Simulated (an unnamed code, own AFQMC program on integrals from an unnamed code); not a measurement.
# BSiH2 (doublet): AFQMC on the coupled-cluster ladder at distance Si1–B2 = 1.954 Å, cc-pVDZ, part 2 of 2

unnamed code, Gaussian basis, and an in-house AFQMC program on its integrals; all values are calculated; cc-pVDZ, frozen cores.

**12. CCSD(T) on UHF**

File in.yaml:

```yaml
crystal:
  periodic: [false, false, false]
  atoms:
    - {symbol: Si, position_ang: [-0.085001, 0.000000, 0.494288]}
    - {symbol: B, position_ang: [0.088473, -0.000001, -1.451856]}
    - {symbol: H, position_ang: [0.709774, -1.206838, 0.899706]}
    - {symbol: H, position_ang: [0.709775, 1.206839, 0.899704]}
basis:
  gaussian: {orbitals: cc-pVDZ}
magnetization: {spin_polarized: true, initial_magnetization: 1}
correlation: {method: ccsd_t, electrons: outside_noble_gas, hamiltonian_folder: ham}
```

On the command line:

```console
> dft run in.yaml --threads 1 --pin off --events-out ev --progress --plain --max-ram 1382MiB
```

The program printed, cut to the lines that bear on the results:

```text
Functional definition: HF
  name "HF"
  cite "Fock, Z. Phys. 61, 126 (1930) doi:10.1007/BF01340294"
  parent pbe
[...]
402 factors; integrals over basis functions are off by at most 9.7e-4 eV
[...]
mean field -8561.07390193 eV, -314.6136629918 hartree, gradient 3.0e-6 eV, S^2 1.435672; 23 other end points of the search recorded, 0 dependent functions left out
determinant -8561.07390193 eV, -314.6136629918 hartree, with singles and doubles -8565.81169236 eV, -314.7877735786 hartree
determinant -8561.06179514 eV, -314.6132180752 hartree, with singles and doubles -8565.88343487 eV, -314.7904100673 hartree
determinant -8560.67613698 eV, -314.5990453993 hartree, with singles and doubles -8564.87172971 eV, -314.7532305882 hartree
determinant -8560.41156782 eV, -314.5893226621 hartree, with singles and doubles -8564.90266862 eV, -314.7543675723 hartree
[...]
determinant -8558.76639429 eV, -314.5288636498 hartree, with singles and doubles -8563.24568171 eV, -314.6934744265 hartree
determinant -8558.15644925 eV, -314.5064485833 hartree, with singles and doubles -8563.48909073 eV, -314.7024195431 hartree
determinant -8561.07390193 eV, -314.6136629918 hartree, with singles and doubles -8565.86713279 eV, -314.7898109767 hartree
determinant -8561.06179514 eV, -314.6132180752 hartree, with singles and doubles -8565.92916876 eV, -314.7920907566 hartree
6 core orbitals not correlated: weight in the atoms' cores, before any rotation towards them, 1.000 or more for the frozen orbitals, at most 0.000 for the correlated occupied ones
reference -8561.06179514 eV, -314.6132180752 hartree; 5, 4 occupied and 31, 32 virtual orbitals, 402 factors
second order -3.48655920 eV of doubles, -0.00000000 eV of singles
cycle   1  -4.86737404 eV  change   -4.1e-7 eV  update   3.0e-6
perturbative correction -0.22319069 eV, -0.0082021065 hartree
Total energy: -8566.15235986 eV, -314.8002928783 hartree
```

It took 2.8 s on 1 thread of AMD EPYC 9R45 (Zen 5), shared host.

From the report: ⟨S²⟩ of the determinant 1.252 (pure doublet: 0.75); correlation -5.0906 eV; T1 0.085; largest double amplitude 0.16. The determinant is far from a pure spin state, so its energy mixes those of several spin states (harmless only where they are near-degenerate, as at dissociation).

This run also writes the integrals to the folder ham.

**13. CCSDT(Q) on UHF**

in.yaml: that of step 12 with these lines changed.

```diff
@@ -10,2 +10,2 @@
 magnetization: {spin_polarized: true, initial_magnetization: 1}
-correlation: {method: ccsd_t, electrons: outside_noble_gas, hamiltonian_folder: ham}
+correlation: {method: ccsdt_q, electrons: outside_noble_gas}
```

Same command.

The program printed, cut to the lines that bear on the results:

```text
Functional definition: HF
  name "HF"
  cite "Fock, Z. Phys. 61, 126 (1930) doi:10.1007/BF01340294"
  parent pbe
[...]
801 factors; integrals over basis functions are off by at most 1.6e-7 eV
[...]
mean field -8561.07393392 eV, -314.6136641673 hartree, gradient 1.9e-6 eV, S^2 1.435674; 24 other end points of the search recorded, 0 dependent functions left out
determinant -8561.07393392 eV, -314.6136641673 hartree, with singles and doubles -8565.81171229 eV, -314.7877743109 hartree
determinant -8561.06182442 eV, -314.6132191512 hartree, with singles and doubles -8565.88345013 eV, -314.7904106281 hartree
determinant -8560.67617090 eV, -314.5990466459 hartree, with singles and doubles -8564.87175236 eV, -314.7532314205 hartree
determinant -8560.41159674 eV, -314.5893237247 hartree, with singles and doubles -8564.90268633 eV, -314.7543682230 hartree
[...]
determinant -8558.15648396 eV, -314.5064498588 hartree, with singles and doubles -8563.48911527 eV, -314.7024204447 hartree
determinant -8561.07393392 eV, -314.6136641673 hartree, with singles and doubles -8565.86715283 eV, -314.7898117134 hartree
determinant -8561.06182442 eV, -314.6132191512 hartree, with singles and doubles -8565.92918742 eV, -314.7920914422 hartree
6 core orbitals not correlated: weight in the atoms' cores, before any rotation towards them, 1.000 or more for the frozen orbitals, at most 0.000 for the correlated occupied ones
reference -8561.06182442 eV, -314.6132191512 hartree; 5, 4 occupied and 31, 32 virtual orbitals, 801 factors
second order -3.48658026 eV of doubles, -0.00000000 eV of singles
cycle   1  -4.20605294 eV  change   -7.2e-1 eV  update   9.6e-2
[...]
cycle  28  -5.18830936 eV  change    3.0e-7 eV  update   8.0e-7
perturbative correction -0.02314850 eV, -0.0008506916 hartree
Total energy: -8566.27328227 eV, -314.8047366950 hartree
```

Wall time 11 s (1 thread of AMD EPYC 9R45 (Zen 5), shared host); peak memory 0.27 GiB.

From the report: ⟨S²⟩ of the determinant 1.252 (pure doublet: 0.75); correlation -5.2115 eV; T1 0.109; largest double amplitude 0.22. The determinant is far from a pure spin state, so its energy mixes those of several spin states (harmless only where they are near-degenerate, as at dissociation).

**14. Phaseless AFQMC, CISD trial on UHF**

It reads the integrals that the CCSD(T) run on this determinant wrote.

On the command line:

```console
> afqmc ham --method phaseless --trial cisd --walkers 60 --populations 1 --least-time 40 --time-step 0.005 --steps-per-block 50 --equilibration-blocks 28 --max-blocks 300 --target-error 0.00036 --factor-cut 1e-05 --start spin_pure --seed 94 --release-times 0.24,0.51,0.99,1.62,2.4 --release-step 0.03 --release-every 4 --taylor-order 6
```

The program printed:

```text
orbitals 36  electrons 5 4  factors 272 of 402
reference energy -314.61321808 Eh
CCSD correlation -0.17887224 Eh in 21 cycles, weight of the determinant in the CISD state 0.7351
energy of the start -314.770523 Eh
 block  time / (1/Eh)  mean weight  energy / Eh
     1     0.250  0.9985  -314.777004
     2     0.500  0.9991  -314.781566
     3     0.750  1.0010  -314.786873
     4     1.000  1.0010  -314.789176
     5     1.250  1.0019  -314.788190
     6     1.500  0.9997  -314.795208
     7     1.750  1.0009  -314.793748
     8     2.000  0.9988  -314.800240
     9     2.250  0.9990  -314.802601
    10     2.500  1.0011  -314.807298
    17     4.250  1.0009  -314.805907
    25     6.250  1.0006  -314.805181
    33     8.250  1.0003  -314.799165
    41    10.250  1.0008  -314.798695
    49    12.250  1.0008  -314.822161
    57    14.250  0.9999  -314.798187
    65    16.250  1.0014  -314.802770
    73    18.250  0.9970  -314.797069
    81    20.250  0.9974  -314.806966
    89    22.250  1.0008  -314.796277
    97    24.250  0.9984  -314.802195
   105    26.250  1.0003  -314.810580
   113    28.250  0.9994  -314.809079
   121    30.250  1.0004  -314.797481
   129    32.250  0.9982  -314.800657
   137    34.250  1.0008  -314.802645
   145    36.250  0.9993  -314.800890
   153    38.250  1.0006  -314.802890
   161    40.250  0.9998  -314.800005
   169    42.250  0.9998  -314.800821
   177    44.250  0.9989  -314.800681
   185    46.250  0.9991  -314.803200
   193    48.250  1.0001  -314.798056
   201    50.250  1.0010  -314.794486
   209    52.250  1.0022  -314.799113
   217    54.250  1.0019  -314.797550
   225    56.250  0.9980  -314.801325
   233    58.250  1.0008  -314.804312
   241    60.250  0.9998  -314.797335
   249    62.250  1.0001  -314.802416
   257    64.250  1.0010  -314.801725
   265    66.250  0.9974  -314.795017
   273    68.250  0.9998  -314.805030
   281    70.250  0.9978  -314.798895
   289    72.250  0.9987  -314.798811
   297    74.250  1.0018  -314.804708
   305    76.250  1.0000  -314.796008
   313    78.250  1.0008  -314.803277
   321    80.250  0.9978  -314.809181
blocks merged  error / Eh  count
     1  0.000268  300
     2  0.000342  150
     4  0.000409  75
     8  0.000478  37
    16  0.000495  18
    32  0.000260  9
released: time / (1/Eh)  energy / Eh  error  mean overlap
  0.24  -314.803271  0.000598  0.9845
  0.51  -314.803383  0.000585  0.9854
  0.99  -314.803874  0.000546  0.9833
  1.62  -314.803943  0.000686  0.9829
  2.40  -314.804057  0.000668  0.9848
energy -314.801710 +/- 0.000495 Eh
```

Energy -8566.1909 ± 0.0135 eV. Caveats: constraint bias not in the error.

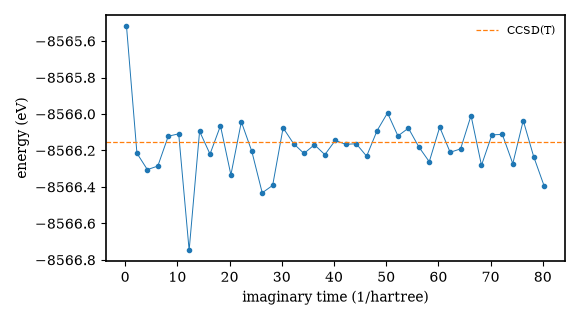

Block energies along the walk.

**15. Phaseless AFQMC, single-determinant trial on UHF**

It reads the integrals that the CCSD(T) run on this determinant wrote.

On the command line:

```console
> afqmc ham --method phaseless --trial hf --walkers 120 --populations 1 --least-time 40 --time-step 0.005 --steps-per-block 20 --equilibration-blocks 112 --max-blocks 600 --target-error 0.00108 --factor-cut 1e-05 --start spin_pure --seed 3148 --taylor-order 6
```

The program printed:

```text
orbitals 36  electrons 5 4  factors 272 of 402
reference energy -314.61321808 Eh
CCSD correlation -0.17887224 Eh in 21 cycles, weight of the determinant in the CISD state 0.7351
energy of the start -314.618817 Eh
 block  time / (1/Eh)  mean weight  energy / Eh
     1     0.100  1.0013  -314.646670
     2     0.200  0.9998  -314.667824
     3     0.300  1.0015  -314.689050
     4     0.400  1.0009  -314.706270
     5     0.500  1.0020  -314.720445
     6     0.600  1.0013  -314.726586
     7     0.700  1.0005  -314.737636
     8     0.800  0.9999  -314.739574
     9     0.900  0.9990  -314.748879
    10     1.000  0.9998  -314.755273
    18     1.800  1.0000  -314.765644
    35     3.500  1.0008  -314.801227
    52     5.200  0.9998  -314.788087
    69     6.900  0.9994  -314.825141
    86     8.600  0.9993  -314.825012
   103    10.300  0.9995  -314.812331
   120    12.000  0.9997  -314.822187
   137    13.700  1.0002  -314.803613
   154    15.400  1.0002  -314.803358
   171    17.100  0.9990  -314.820618
   188    18.800  0.9997  -314.796711
   205    20.500  0.9995  -314.793613
   222    22.200  0.9999  -314.804637
   239    23.900  1.0004  -314.811280
   256    25.600  0.9988  -314.795793
   273    27.300  1.0015  -314.816283
   290    29.000  1.0008  -314.795149
   307    30.700  1.0018  -314.806506
   324    32.400  1.0008  -314.837781
   341    34.100  1.0004  -314.802361
   358    35.800  1.0002  -314.795974
   375    37.500  1.0008  -314.785464
   392    39.200  1.0010  -314.819124
   409    40.900  0.9989  -314.792843
   426    42.600  1.0001  -314.810712
   443    44.300  0.9994  -314.848725
   460    46.000  0.9996  -314.823649
   477    47.700  0.9990  -314.778959
   494    49.400  0.9995  -314.794215
   511    51.100  0.9997  -314.817445
   528    52.800  1.0003  -314.840972
   545    54.500  0.9990  -314.798440
   562    56.200  1.0003  -314.806464
   579    57.900  1.0011  -314.813003
   596    59.600  0.9991  -314.805359
   613    61.300  1.0007  -314.810834
   630    63.000  0.9987  -314.791713
   647    64.700  1.0003  -314.787911
   664    66.400  0.9992  -314.798198
   681    68.100  0.9999  -314.823621
   698    69.800  1.0014  -314.817014
blocks merged  error / Eh  count
     1  0.000532  600
     2  0.000714  300
     4  0.000943  150
     8  0.001239  75
    16  0.001452  37
    32  0.001447  18
    64  0.001116  9
energy -314.804660 +/- 0.001452 Eh
```

Energy -8566.2712 ± 0.0395 eV. Caveats: constraint bias not in the error.

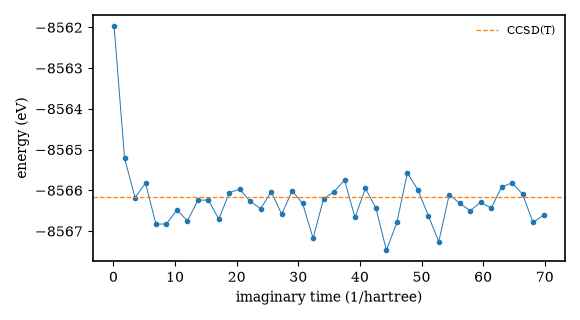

Block energies along the walk.

**16. Free-projection AFQMC, CISD trial on UHF**

It reads the integrals that the CCSD(T) run on this determinant wrote.

On the command line:

```console
> afqmc ham --method free --trial cisd --walkers 60 --time-step 0.03 --max-blocks 80 --target-error 0.00036 --factor-cut 1e-05 --seed 781 --times 0,0.3,0.6,1.2,1.8,2.4,3.6,4.8,6 --taylor-order 8
```

The program printed:

```text
orbitals 36  electrons 5 4  factors 272 of 402
reference energy -314.61321808 Eh
CCSD correlation -0.17887224 Eh in 21 cycles, weight of the determinant in the CISD state 0.7351
repeat  energy at the last time / Eh  error
    10  -314.806048  0.003003
    20  -314.809008  0.002066
    30  -314.807438  0.002008
    40  -314.807539  0.001891
    50  -314.807131  0.001542
    60  -314.806828  0.001446
    70  -314.806859  0.001281
    80  -314.806608  0.001141
time / (1/Eh)  energy / Eh  error  mean overlap
  0.00  -314.791704  0.000201  1.3587
  0.30  -314.795784  0.000228  1.3663
  0.60  -314.798409  0.000337  1.3754
  1.20  -314.801107  0.000389  1.3746
  1.80  -314.802218  0.000447  1.3721
  2.40  -314.803189  0.000506  1.3660
  3.60  -314.803453  0.000645  1.3573
  4.80  -314.804896  0.001112  1.3463
  6.00  -314.806608  0.001141  1.3020
energy -314.806608 +/- 0.001141 Eh
```

Energy -8566.3242 ± 0.0311 eV. The run doesn't count as converged. Caveats: remainder of the start not in the error; start not forgotten; start is not spin pure; error above the target.

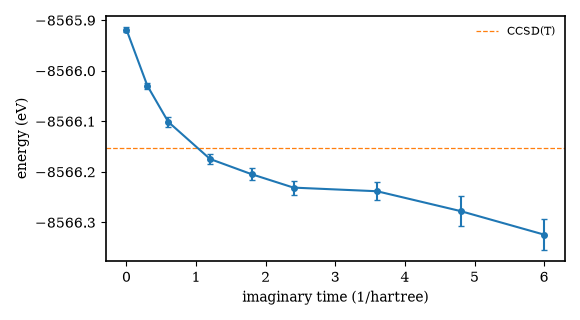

Energy against projection time, with error bars.

**17. AFQMC on the ladder**

On the ROHF determinant, counted from CCSDT(Q) (a yardstick, not exact):

```csv
level,energy (eV),from CCSDT(Q) (kJ/mol),statistical error (kJ/mol)
HF,-8560.5788,+549.0,
MP2,-8564.8521,+136.7,
CCSD,-8565.9455,+31.2,
CCSD(T),-8566.2017,+6.5,
CCSDT(Q),-8566.2685,0.0,
"Phaseless AFQMC, CISD trial, step 0.005, 60 walkers",-8566.2238,+4.3,1.8
"Phaseless AFQMC, single-determinant trial, step 0.005, 120 walkers",-8566.1644,+10.0,6.5
```

On the UHF determinant, counted from CCSDT(Q) (a yardstick, not exact):

| level | energy (eV) | from CCSDT(Q) (kJ/mol) | statistical error (kJ/mol) |
| --- | --- | --- | --- |
| HF | -8561.0618 | +502.8 |  |
| MP2 | -8564.5484 | +166.4 |  |
| CCSD | -8565.9292 | +33.2 |  |
| CCSD(T) | -8566.1524 | +11.7 |  |
| CCSDT(Q) | -8566.2733 | 0.0 |  |
| Phaseless AFQMC, CISD trial, step 0.005, 60 walkers | -8566.1909 | +7.9 | 1.3 |
| Phaseless AFQMC, single-determinant trial, step 0.005, 120 walkers | -8566.2712 | +0.2 | 3.8 |

The functionals' totals stand on their own zeros and serve differences with other points: PBE -8575.893 eV; r2SCAN -8579.923 eV; PBE0 -8576.740 eV; B3LYP -8581.845 eV; wB97M-V -8579.886 eV; B2PLYP -8576.669 eV.

**18. Outcome**

This closing draws on all 2 parts.

| quantity | value |
| --- | --- |
| CCSD(T) on ROHF from CCSDT(Q) | +6.5 kJ/mol |
| Phaseless AFQMC, CISD trial on ROHF from CCSDT(Q) | +4.3 ± 1.8 kJ/mol |
| Phaseless AFQMC, single-determinant trial on ROHF from CCSDT(Q) | +10.0 ± 6.5 kJ/mol |
| CCSD(T) on UHF from CCSDT(Q) | +11.7 kJ/mol |
| Phaseless AFQMC, CISD trial on UHF from CCSDT(Q) | +7.9 ± 1.3 kJ/mol |
| Phaseless AFQMC, single-determinant trial on UHF from CCSDT(Q) | +0.2 ± 3.8 kJ/mol |

**Reading.** On ROHF the phaseless walk with the CISD trial lies +4.3 kJ/mol from CCSDT(Q), within three error bars. On UHF the phaseless walk with the CISD trial lies +7.9 kJ/mol from CCSDT(Q), 6 times its error bar. Error bars are statistical and leave out the constraint, the time step and what remains of the start.
